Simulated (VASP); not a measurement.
# The crystal structure of NiSb

NiSb in the hexagonal space group P6₃/mmc, with a = 3.887 Å and c = 5.117 Å. This is the relaxed structure, by r²SCAN+U in VASP.

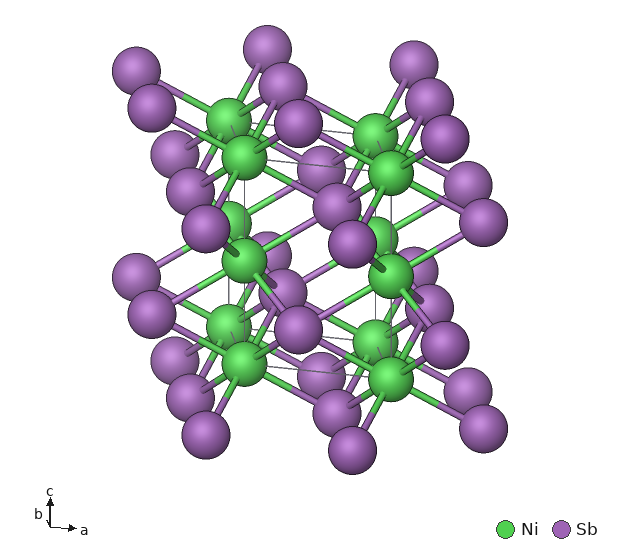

Atoms beyond the cell are drawn where they complete the neighbours of those inside.

**How many Sb atoms surround each Ni, and how are they arranged?** Six Sb, at the corners of a distorted octahedron, 2.58 Å away.

**And seen from Sb: to which atoms is it bound?** To six Ni.

**Which formula do these two numbers give?** Each Ni has 6 bonds to Sb and each Sb has 6 to Ni, so there is 6/6 = 1 Sb for each Ni: NiSb.

The run (VASP, cell relaxation, r2SCAN+U, spin-polarised, NiSb, 4 atoms, k-mesh 6×6×4, cutoff 360 eV) took 79 s on 4 MPI ranks of Intel Xeon 6975P-C (Granite Rapids), shared host.
